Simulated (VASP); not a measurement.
# A VASP study of Cu2O (Cuprite) (r2SCAN): structure first, properties next, part 3 of 5

What structure and properties does r2SCAN give Cu2O (Cuprite), and how near are they to the measured ones? Left out of this account: 1 further run (core levels: core levels are not valid at this level). The start is a cell from a database of measured crystal structures.

VASP 6.6.1, plane waves and PAW; the level of theory is named at each step.

So far, gap on the k-mesh (eV): step 2 (full relaxation (r2SCAN)) 0.765; step 5 (density of states (r2SCAN)) 0.765. The relaxed cell has a = 4.260 Å (conventional setting).

The database entry behind the starting cell differs from later determinations by our own check (0.1 to 0.3 % short, probably kX units), so it need not match the best structure at ambient conditions.

## 6. Zone-centre phonons (r2SCAN)

Level of this step: r2SCAN; plane waves and PAW (Cu, O) (VASP).

Zone-centre modes test whether the atoms sit at a minimum within this cell. IBRION = 6 takes the force constants from differences of forces between displaced cells, so the forces must be tight.

File INCAR:

```
SYSTEM = Cu2O
PREC = Accurate
ENCUT = 520
EDIFF = 1E-08
NELM = 100
ISMEAR = 0
SIGMA = 0.05
LREAL = .FALSE.
ALGO = Normal
METAGGA = R2SCAN
LASPH = .TRUE.
NBANDS = 34
LORBIT = 11
LWAVE = .FALSE.
LCHARG = .FALSE.
KPAR = 4
IBRION = 6
NFREE = 2
POTIM = 0.015
ISIF = 2
NSW = 1
```

File POSCAR:

```
Cu2O
1.0
    4.2600000000      0.0000000000      0.0000000000
    0.0000000000      4.2600000000      0.0000000000
    0.0000000000      0.0000000000      4.2600000000
Cu O
4 2
Direct
    0.2500000000      0.2500000000      0.2500000000
    0.2500000000      0.7500000000      0.7500000000
    0.7500000000      0.7500000000      0.2500000000
    0.7500000000      0.2500000000      0.7500000000
    0.0000000000      0.0000000000      0.0000000000
    0.5000000000      0.5000000000      0.5000000000
```

File KPOINTS:

```
Automatic mesh
0
Gamma
5 5 5
0 0 0
```

The projector-augmented-wave data sets are Cu and O (PBE family, release 64).

Run with:

```
mpirun -np 4 vasp_std
```

The program printed:

```text
[... set-up lines as in an earlier step ...]
 entering main loop
       N       E                     dE             d eps       ncg     rms          rms(c)
[... 14 cycles as in an earlier step ...]
DAV:  15    -0.582066775029E+02    0.45643E-06   -0.12463E-05   888   0.222E-02    0.309E-03
DAV:  16    -0.582066773589E+02    0.14401E-06   -0.56641E-07  1016   0.969E-03    0.132E-03
DAV:  17    -0.582066776373E+02   -0.27839E-06   -0.23596E-07   966   0.720E-03    0.329E-04
DAV:  18    -0.582066777050E+02   -0.67688E-07   -0.84871E-09   428   0.114E-03    0.158E-04
DAV:  19    -0.582066777038E+02    0.11951E-08   -0.37990E-09   424   0.125E-03
   1 F= -.58206678E+02 E0= -.58206678E+02  d E =-.680551E-14
 Found     2 degrees of freedom:
 Finite differences POTIM= 0.01500 DOF=   2
 bond charge predicted
       N       E                     dE             d eps       ncg     rms          rms(c)
DAV:   1    -0.582020763511E+02    0.46014E-02   -0.13177E+00  2728   0.658E+00    0.122E-01
DAV:   2    -0.582056941305E+02   -0.36178E-02   -0.20139E-02  4018   0.167E+00    0.110E-01
DAV:   3    -0.582055883092E+02    0.10582E-03   -0.85414E-04  3172   0.951E-01    0.678E-02
DAV:   4    -0.582055769062E+02    0.11403E-04   -0.16629E-04  4324   0.389E-01    0.491E-02
DAV:   5    -0.582055619907E+02    0.14916E-04   -0.12584E-04  4526   0.297E-01    0.148E-02
DAV:   6    -0.582055651076E+02   -0.31169E-05   -0.23095E-05  4066   0.955E-02    0.558E-03
DAV:   7    -0.582055653529E+02   -0.24526E-06   -0.26100E-06  3436   0.292E-02    0.379E-03
DAV:   8    -0.582055648672E+02    0.48564E-06   -0.76488E-07  3866   0.315E-02    0.229E-03
DAV:   9    -0.582055646265E+02    0.24073E-06   -0.52941E-07  4374   0.222E-02    0.106E-03
DAV:  10    -0.582055646162E+02    0.10229E-07   -0.59006E-08  2844   0.613E-03    0.559E-04
DAV:  11    -0.582055646811E+02   -0.64854E-07   -0.78097E-08  2738   0.417E-03    0.315E-04
DAV:  12    -0.582055647041E+02   -0.22984E-07   -0.10192E-08  1484   0.163E-03    0.142E-04
DAV:  13    -0.582055646960E+02    0.81327E-08   -0.76061E-09  1462   0.166E-03
   2 F= -.58205565E+02 E0= -.58205565E+02  d E =-.702994E-14
[...]
3 F= -.58205565E+02 E0= -.58205565E+02  d E =-.703606E-14
[...]
4 F= -.58204685E+02 E0= -.58204685E+02  d E =-.844845E-15
 Finite differences progress:
  Degree of freedom:   2/  2
  Displacement:        1/  2
  Total:               3/  4
 bond charge predicted
       N       E                     dE             d eps       ncg     rms          rms(c)
DAV:   1    -0.581978950190E+02    0.67901E-02   -0.31223E+00  1900   0.861E+00    0.274E-01
DAV:   2    -0.582048537936E+02   -0.69588E-02   -0.10292E-01  2576   0.289E+00    0.120E-01
DAV:   3    -0.582048185529E+02    0.35241E-04   -0.30584E-03  2606   0.186E+00    0.111E-01
DAV:   4    -0.582046806564E+02    0.13790E-03   -0.73814E-04  2454   0.108E+00    0.411E-02
DAV:   5    -0.582046791282E+02    0.15282E-05   -0.32962E-04  3106   0.373E-01    0.131E-02
DAV:   6    -0.582046844870E+02   -0.53588E-05   -0.58710E-05  2088   0.701E-02    0.110E-02
DAV:   7    -0.582046853503E+02   -0.86338E-06   -0.38077E-06  2490   0.621E-02    0.351E-03
DAV:   8    -0.582046852212E+02    0.12912E-06   -0.10826E-06  2864   0.184E-02    0.788E-04
DAV:   9    -0.582046851918E+02    0.29443E-07   -0.20812E-07  2314   0.595E-03    0.602E-04
DAV:  10    -0.582046852157E+02   -0.23946E-07   -0.28408E-08  1282   0.285E-03    0.370E-04
DAV:  11    -0.582046852392E+02   -0.23473E-07   -0.19608E-08  1082   0.413E-03    0.237E-04
DAV:  12    -0.582046852406E+02   -0.13779E-08   -0.89352E-09  1026   0.310E-03
   5 F= -.58204685E+02 E0= -.58204685E+02  d E =-.845314E-15
 Finite differences progress:
  Degree of freedom:   2/  2
  Displacement:        2/  2
  Total:               4/  4
```

Run time: 3.3 min. Hardware: 4 MPI ranks of AMD EPYC 9R45, shared host; peak memory 1.1 GiB; 13 min of CPU time.

From OUTCAR (step 6):

```text
   NELECT =      56.0000    total number of electrons

 E-fermi :   4.8571

 k-point     1 :       0.0000    0.0000    0.0000
  band No.  band energies     occupation
    ...
     24       2.9436      2.00000
     25       2.9461      2.00000
     26       4.5939      2.00000
     27       4.5950      2.00000
     28       4.5968      2.00000
     29       5.3602      0.00000
     30       6.1043      0.00000
     31       6.1049      0.00000
     32      13.0335      0.00000
     33      13.0570      0.00000
    ...

  Total       -0.0250673     -0.0177795     -0.0177795      0.0000000     -0.2464423      0.0000000
  in kB       -0.5195037     -0.3684685     -0.3684685      0.0000000     -5.1073659      0.0000000
  external PRESSURE =      -0.4188136 kB  Pullay stress =       0.0000000 kB

 POSITION                                       TOTAL-FORCE (eV/Angst)
 -----------------------------------------------------------------------------------
      1.06500      1.06500      1.06500        -0.071035     -0.055685     -0.055685
      1.06500      3.19500      3.19500        -0.071035      0.055685      0.055685
      3.19500      3.19500      1.06500        -0.072867     -0.058440      0.058440
      3.19500      1.06500      3.19500        -0.072867      0.058440     -0.058440
     -0.01500      0.00000      0.00000         0.266368      0.000000      0.000000
      2.13000      2.13000      2.13000         0.021437      0.000000     -0.000000
 -----------------------------------------------------------------------------------
    total drift:                               -0.006362     -0.000000     -0.000002

  FREE ENERGIE OF THE ION-ELECTRON SYSTEM (eV)
  ---------------------------------------------------
  free  energy   TOTEN  =       -58.2046852406 eV

  energy  without entropy=      -58.2046852406  energy(sigma->0) =      -58.20468524

 Eigenvectors and eigenvalues of the dynamical matrix
 ----------------------------------------------------

   1 f  =   19.466348 THz   122.310671 2PiTHz  649.327471 cm-1    80.506310 meV
             X         Y         Z           dx          dy          dz
      1.065000  1.065000  1.065000    -0.129696   -0.129696   -0.155746
      1.065000  3.195000  3.195000     0.129696   -0.129696   -0.155746
      3.195000  3.195000  1.065000     0.129696    0.129696   -0.155746
      3.195000  1.065000  3.195000    -0.129696    0.129696   -0.155746
      0.000000  0.000000  0.000000     0.000000   -0.000000    0.619840
      2.130000  2.130000  2.130000     0.000000   -0.000000    0.619840

   2 f  =   19.466348 THz   122.310671 2PiTHz  649.327471 cm-1    80.506310 meV
             X         Y         Z           dx          dy          dz
      1.065000  1.065000  1.065000    -0.158545   -0.178781   -0.153271
      1.065000  3.195000  3.195000     0.095474   -0.126259   -0.100749
      3.195000  3.195000  1.065000    -0.158545   -0.178781    0.153271
      3.195000  1.065000  3.195000     0.095474   -0.126259    0.100749
      0.000000  0.000000  0.000000     0.125506    0.607001    0.000000
      2.130000  2.130000  2.130000     0.125506    0.607001   -0.000000

   3 f  =   19.466348 THz   122.310671 2PiTHz  649.327471 cm-1    80.506310 meV
             X         Y         Z           dx          dy          dz
      1.065000  1.065000  1.065000     0.126259    0.095474    0.100749
      1.065000  3.195000  3.195000     0.178781   -0.158545   -0.153271
      3.195000  3.195000  1.065000     0.126259    0.095474   -0.100749
      3.195000  1.065000  3.195000     0.178781   -0.158545    0.153271
      0.000000  0.000000  0.000000    -0.607001    0.125506    0.000000
      2.130000  2.130000  2.130000    -0.607001    0.125506    0.000000

   4 f  =   15.797152 THz    99.256436 2PiTHz  526.936284 cm-1    65.331743 meV
             X         Y         Z           dx          dy          dz
      1.065000  1.065000  1.065000    -0.000000   -0.000000   -0.000000
[...]
3.195000  1.065000  3.195000     0.288675   -0.288675    0.288675
      0.000000  0.000000  0.000000     0.000000   -0.000000    0.000000
      2.130000  2.130000  2.130000     0.000000    0.000000   -0.000000

   8 f  =    4.376863 THz    27.500641 2PiTHz  145.996434 cm-1    18.101243 meV
             X         Y         Z           dx          dy          dz
      1.065000  1.065000  1.065000    -0.064307   -0.259271   -0.438354
      1.065000  3.195000  3.195000     0.211165    0.334674    0.155592
      3.195000  3.195000  1.065000    -0.070152   -0.265116    0.436908
      3.195000  1.065000  3.195000     0.217010    0.328829   -0.157037
      0.000000  0.000000  0.000000    -0.211655   -0.100249    0.002083
      2.130000  2.130000  2.130000    -0.211655   -0.100249    0.002083

   9 f  =    4.376863 THz    27.500641 2PiTHz  145.996434 cm-1    18.101243 meV
             X         Y         Z           dx          dy          dz
      1.065000  1.065000  1.065000     0.238493   -0.290321    0.170735
      1.065000  3.195000  3.195000    -0.170832   -0.016677    0.444379
      3.195000  3.195000  1.065000     0.403485   -0.125329   -0.129939
      3.195000  1.065000  3.195000    -0.335824    0.148315   -0.403583
      0.000000  0.000000  0.000000    -0.097514    0.204661   -0.058796
      2.130000  2.130000  2.130000    -0.097514    0.204661   -0.058796

  10 f  =    4.376863 THz    27.500641 2PiTHz  145.996434 cm-1    18.101243 meV
             X         Y         Z           dx          dy          dz
      1.065000  1.065000  1.065000    -0.401945   -0.266583    0.035635
      1.065000  3.195000  3.195000     0.385745   -0.332098   -0.029880
      3.195000  3.195000  1.065000     0.234206    0.369568    0.121659
      3.195000  1.065000  3.195000    -0.250405    0.304052    0.187174
      0.000000  0.000000  0.000000     0.023347   -0.054002   -0.226695
      2.130000  2.130000  2.130000     0.023347   -0.054002   -0.226695

  11 f  =    2.689693 THz    16.899839 2PiTHz   89.718496 cm-1    11.123671 meV
             X         Y         Z           dx          dy          dz
      1.065000  1.065000  1.065000    -0.329018   -0.044800    0.373818
      1.065000  3.195000  3.195000    -0.329018    0.044800   -0.373818
      3.195000  3.195000  1.065000     0.329018    0.044800    0.373818
      3.195000  1.065000  3.195000     0.329018   -0.044800   -0.373818
      0.000000  0.000000  0.000000    -0.000000    0.000000    0.000000
      2.130000  2.130000  2.130000    -0.000000    0.000000   -0.000000

  12 f  =    2.689693 THz    16.899839 2PiTHz   89.718496 cm-1    11.123671 meV
             X         Y         Z           dx          dy          dz
      1.065000  1.065000  1.065000     0.241690   -0.405783    0.164093
      1.065000  3.195000  3.195000     0.241690    0.405783   -0.164093
      3.195000  3.195000  1.065000    -0.241690    0.405783    0.164093
      3.195000  1.065000  3.195000    -0.241690   -0.405783   -0.164093
      0.000000  0.000000  0.000000    -0.000000   -0.000000    0.000000
      2.130000  2.130000  2.130000    -0.000000   -0.000000    0.000000

  13 f  =    2.207699 THz    13.871383 2PiTHz   73.640918 cm-1     9.130306 meV
             X         Y         Z           dx          dy          dz
      1.065000  1.065000  1.065000    -0.481853    0.294191    0.187662
      1.065000  3.195000  3.195000     0.481853    0.319900    0.161954
      3.195000  3.195000  1.065000     0.132238   -0.319900   -0.187662
      3.195000  1.065000  3.195000    -0.132238   -0.294191   -0.161954
      0.000000  0.000000  0.000000    -0.000000   -0.000000    0.000000
      2.130000  2.130000  2.130000    -0.000000   -0.000000    0.000000
    [... 42 further lines ...]
      3.195000  1.065000  3.195000    -0.453034   -0.091784   -0.012035
      0.000000  0.000000  0.000000    -0.240537   -0.055565   -0.000860
      2.130000  2.130000  2.130000    -0.240537   -0.055565   -0.000860

 ELASTIC MODULI CONTR FROM IONIC RELAXATION (kBar)
 Direction    XX          YY          ZZ          XY          YZ          ZX
 --------------------------------------------------------------------------------
 XX          -0.0000     -0.0000     -0.0000     -0.0000     -0.0000     -0.0000
 YY          -0.0000     -0.0000     -0.0000     -0.0000      0.0000      0.0000
 ZZ          -0.0000     -0.0000     -0.0000     -0.0000      0.0000      0.0000
 XY           0.0000      0.0000     -0.0000   -684.6190      0.0000     -0.0000
 YZ          -0.0000      0.0000      0.0000      0.0000   -684.6190     -0.0000
 ZX          -0.0000      0.0000      0.0000     -0.0000     -0.0000   -684.6190
 --------------------------------------------------------------------------------

[... 9 parts as in an earlier step ...]

[... 8 further parts left out ...]
```

CONTCAR:

```
Cu2O
   1.00000000000000
     4.2599999999999998    0.0000000000000000    0.0000000000000000
     0.0000000000000000    4.2599999999999998    0.0000000000000000
     0.0000000000000000    0.0000000000000000    4.2599999999999998
  Cu              O
     4     2
Direct
     0.2500000000000000    0.2500000000000000    0.2500000000000000
     0.2500000000000000    0.7500000000000000    0.7500000000000000
     0.7500000000000000    0.7500000000000000    0.2500000000000000
     0.7500000000000000    0.2500000000000000    0.7500000000000000
    -0.0035211267605634    0.0000000000000000    0.0000000000000000
     0.5000000000000000    0.5000000000000000    0.5000000000000000
```

The last energy, forces, stress and levels in OUTCAR belong to the last displaced cell, not to the cell of POSCAR.

This step gave:

```
bands                     : 34
irreducible k-points      : 10
pressure of the cell      : -0.05853 GPa
largest force of the cell : 0 eV/Å
```

Transverse limit, no LO-TO splitting. The modes at Γ (shares of kinetic energy by element, %) (negative means imaginary):

| mode | frequency (cm⁻¹) | symmetry | Cu % | O % |
| --- | --- | --- | --- | --- |
| 1 | -6.2 | acoustic | 88 | 12 |
| 2 | -6.2 | acoustic | 88 | 12 |
| 3 | -6.2 | acoustic | 88 | 12 |
| 4 | 73.6 | T2u | 100 | 0 |
| 5 | 73.6 | T2u | 100 | 0 |
| 6 | 73.6 | T2u | 100 | 0 |
| 7 | 89.7 | Eu | 100 | 0 |
| 8 | 89.7 | Eu | 100 | 0 |
| 9 | 146.0 | T1u | 89 | 11 |
| 10 | 146.0 | T1u | 89 | 11 |
| 11 | 146.0 | T1u | 89 | 11 |
| 12 | 356.6 | A2u | 100 | 0 |
| 13 | 526.9 | T2g | 0 | 100 |
| 14 | 526.9 | T2g | 0 | 100 |
| 15 | 526.9 | T2g | 0 | 100 |
| 16 | 649.3 | T1u | 23 | 77 |
| 17 | 649.3 | T1u | 23 | 77 |
| 18 | 649.3 | T1u | 23 | 77 |

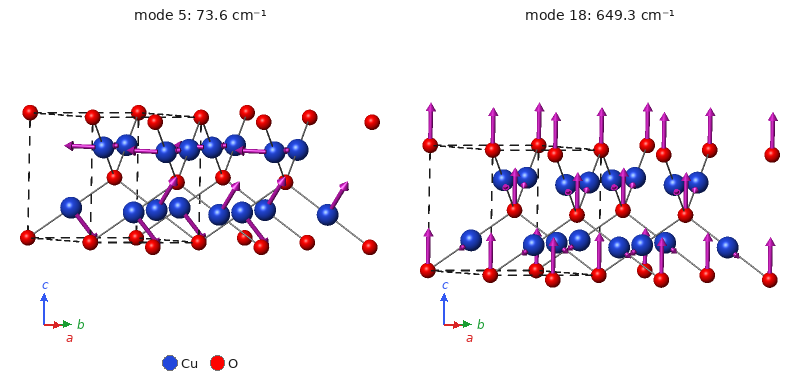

Displacement patterns of modes 5 and 18 at Γ; arrows are exaggerated. Bonds to atoms that aren't drawn are left out. 2×2×1 cells are drawn. Some periodic images of atoms are drawn too.

The three acoustic modes lie within 6.2 cm⁻¹ of zero, and all others are real. By the characters of their eigenvectors the optical modes sort into (cm⁻¹) Raman active: T2g 527; infrared active: T1u 146, T1u 649; silent: T2u 74, Eu 90, A2u 357. With a centre of inversion no mode is active in both.

(Continued in part 4 of 5.)

[Lines on the potential files, build, host, timing and source positions are cut from VASP's logs without a mark.]

[Logs are printed without paths, hosts, clocks, repeated set-up lines and the standing remarks that a program may print on its own settings, such as how far it seeks lower states.]

[Hosts, paths, dates, database ids (printed as entryN), source tags and the programs' standing remarks are cut or masked in the printed files.]

[A measured line is paired with the nearest computed mode of its activity, which favours agreement.]

[In band tables of VASP the shares of atoms and orbitals are scaled to a sum of 1 inside the atoms' spheres.]
